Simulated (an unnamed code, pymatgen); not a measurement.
# Lattice constants of BaMg₂: measured and computed

BaMg₂, hexagonal, space group P6₃/mmc (No. 194), with a = 6.670 Å and c = 10.602 Å, as measured (doi:10.1021/ic0400235). The cell and the atoms were relaxed at zero pressure with five functionals in the unnamed code.

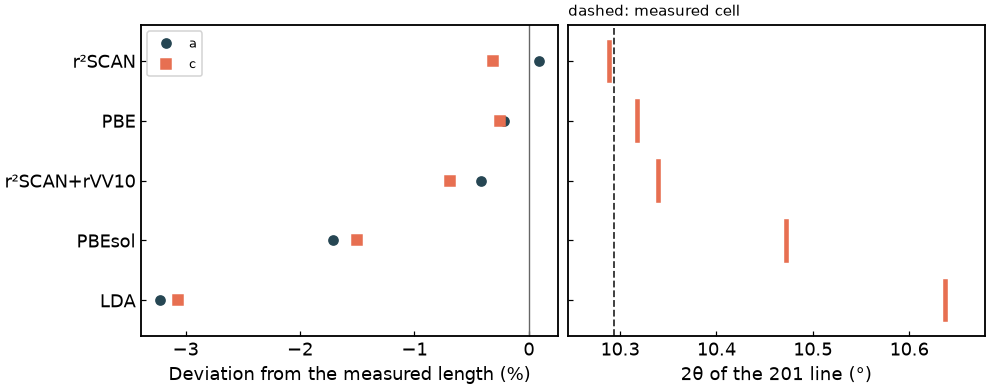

The volume deviates by −9.2 % with LDA, the smallest cell, to −0.1 % with r²SCAN, the largest. LDA, PBEsol and PBE follow in their usual order: LDA binds most strongly, PBE least. The dispersion correction in r²SCAN+rVV10 makes the cell's volume 1.4 % smaller than with r²SCAN alone. In a powder pattern that matters: with X-rays of 0.5 Å the (201) line stands at 10.29° for the measured cell and between 10.29° and 10.64° for the computed ones. The computed cells leave out thermal expansion and zero-point motion, which usually make a real cell slightly larger; it was measured at 293 K.

| functional | a (Å) | c (Å) | volume (%) |
| --- | --- | --- | --- |
| measured | 6.670 | 10.602 |  |
| LDA | 6.455 | 10.277 | −9.2 |
| PBEsol | 6.556 | 10.443 | −4.8 |
| r²SCAN+rVV10 | 6.642 | 10.529 | −1.5 |
| PBE | 6.655 | 10.575 | −0.7 |
| r²SCAN | 6.676 | 10.569 | −0.1 |

What the underlying runs cost (BaMg2), all on 4 threads of AMD EPYC 9R14 (Zen 4), shared host:

| program | run | level | atoms | k-mesh | cutoff | wall time |
| --- | --- | --- | --- | --- | --- | --- |
| pymatgen | X-ray powder pattern | – | – | – | – | 1.3 s |
| unnamed code | cell relaxation | PBEsol | 12 | 6×6×3 | 420 eV | 19 s |
| unnamed code | cell relaxation | r2SCAN | 12 | 6×6×3 | 500 eV | 25 s |
| unnamed code | cell relaxation | r2SCAN+rVV10 | 12 | 6×6×3 | 500 eV | 45 s |
| unnamed code | cell relaxation | LDA | 12 | 6×6×3 | 420 eV | 13 s |
| unnamed code | cell relaxation | PBE | 12 | 6×6×3 | 420 eV | 11 s |
